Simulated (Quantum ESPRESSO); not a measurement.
**Energy of Cr along an even scaling of the cell**

System: Cr (1 atom in the cell).
Method: Kohn-Sham DFT of a periodic cell, LDA, GBRV 1.5 LDA, spin-polarised (Quantum ESPRESSO 7.5).

The 7 runs differ only in the geometry, by an even scaling of the cell at fixed fractional positions. The structure derives from a Materials Project entry.

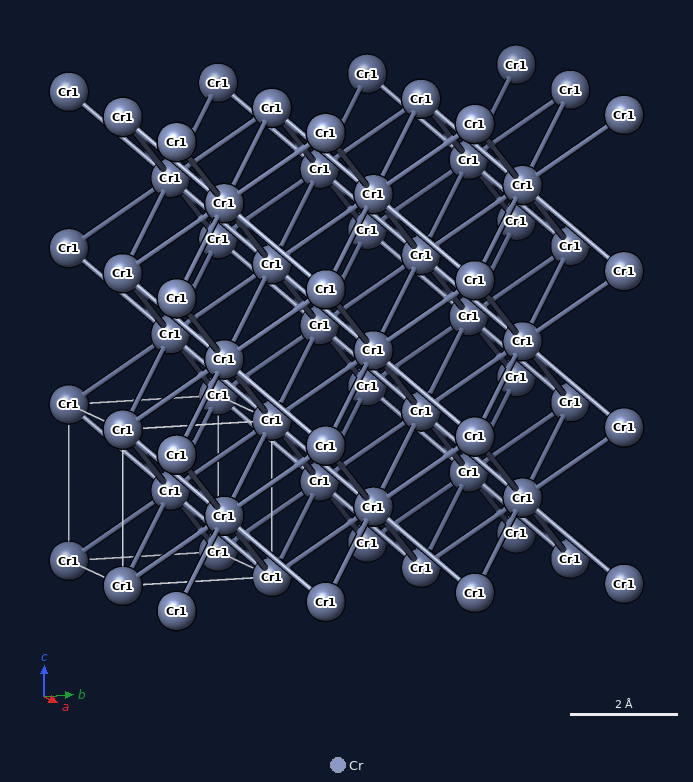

Figure 1. The structure of run 4 (ball-and-stick view of the cell 2 times as large as that of the calculation, set on its symmetry axes, repeated 2 × 3 × 3, seen slightly off an axis; atoms are numbered from 1 in the order of the input). An atom can appear more than once, as a periodic image.

## Input of run 4
```
&CONTROL
  calculation = 'scf'
  prefix = 'pwscf'
  outdir = './tmp'
  pseudo_dir = './pseudo'
  tstress = .true.
  disk_io = 'nowf'
/
&SYSTEM
  ibrav = 0
  nat = 1
  ntyp = 1
  ecutwfc = 45
  ecutrho = 360
  nbnd = 16
  occupations = 'smearing'
  smearing = 'fd'
  degauss = 0.00367493
  nspin = 2
  starting_magnetization(1) = 0.2143
/
&ELECTRONS
  conv_thr = 2d-10
  electron_maxstep = 120
  mixing_beta = 0.3
/
ATOMIC_SPECIES
Cr    51.9961 cr_lda_v1.5.uspp.F.UPF
CELL_PARAMETERS angstrom
  -1.4844496776    1.4844496776    1.4844496776
   1.4844496776   -1.4844496776    1.4844496776
   1.4844496776    1.4844496776   -1.4844496776
ATOMIC_POSITIONS crystal
Cr     0.0000000000    0.0000000000    0.0000000000
K_POINTS automatic
12 12 12 0 0 0
```

Command:
```bash
OMP_NUM_THREADS=1 mpirun -n 2 pw.x -nk 2 -in pw.in > pw.out
```

Run 6 differs from it as follows:
```diff
-  -1.4844496776    1.4844496776    1.4844496776
-   1.4844496776   -1.4844496776    1.4844496776
-   1.4844496776    1.4844496776   -1.4844496776
+  -1.5039841504    1.5039841504    1.5039841504
+   1.5039841504   -1.5039841504    1.5039841504
+   1.5039841504    1.5039841504   -1.5039841504
```

## Results, with one run withheld

| run | volume per atom (Å³) | free energy per atom, from the lowest run given (meV) | pressure (GPa) |
| --- | --- | --- | --- |
| 1 | 12.299 | 0.00 | −28.96 |
| 2 | 12.561 | 49.93 | −32.29 |
| 3 | 12.823 | 105.02 | −35.21 |
| 4 | 13.084 | 164.52 | −37.76 |
| 5 | 13.346 | 227.91 | −39.98 |
| 6 | 13.608 | ? | ? |
| 7 | 13.870 | 364.35 | −43.57 |

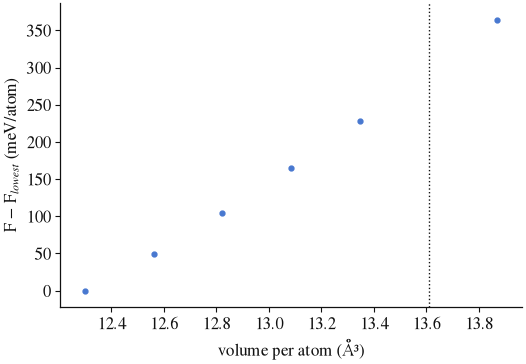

Figure 2. Free energy per atom of the runs given; the dotted line marks run 6.

What should run 6 give?

A cubic polynomial in V^(−2/3) (the Birch–Murnaghan form), fitted to the 6 runs given, misses them by at most 0.06 meV per atom. With x = V^(−2/3) − 0.18106 Å⁻², it reads F = 140.24 − 24653 x + 5.1559e+05 x² + 1.3147e+06 x³ (meV per atom). At run 6 it gives 294.74 meV per atom, and the run itself gives 294.66. The slope of the fit gives a pressure −dF/dV of −41.75 GPa there, and the run prints −41.90 GPa. The two needn't agree exactly: the fit is approximate, and the printed stress is taken on a finite basis. The fit has no minimum inside this range.

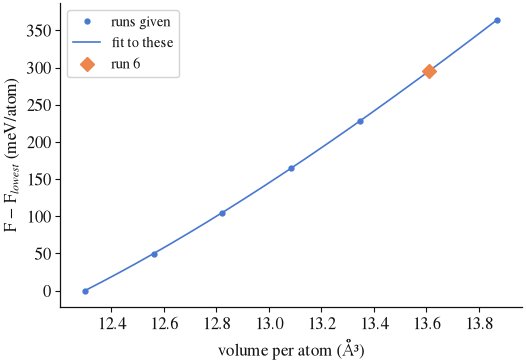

Figure 3. The fit and the withheld run.

## Some lines of the output (run 6)
```
[...]
     total energy              =    -175.44919476 Ry
     total energy              =    -175.45705194 Ry
     total energy              =    -175.45822166 Ry
     total energy              =    -175.45830955 Ry
     total energy              =    -175.45831266 Ry
     total energy              =    -175.45831542 Ry
     total energy              =    -175.45831090 Ry
     total energy              =    -175.45831610 Ry
     total energy              =    -175.45831689 Ry
     the Fermi energy is    15.6730 ev
!    total energy              =    -175.45831689 Ry
     The total energy is F=E-TS. E is the sum of the following terms:
     Computing stress (Cartesian axis) and pressure
          total   stress  (Ry/bohr**3)                   (kbar)     P=     -419.05
```

Notes on the run: negative rho.

Run times: 7 timed runs behind this (LDA single point) took 11 to 13 s of wall time each (median 12 s), on 2 MPI ranks of Intel Xeon Platinum 8488C (Sapphire Rapids). The hosts were shared with other jobs, which can slow a run.
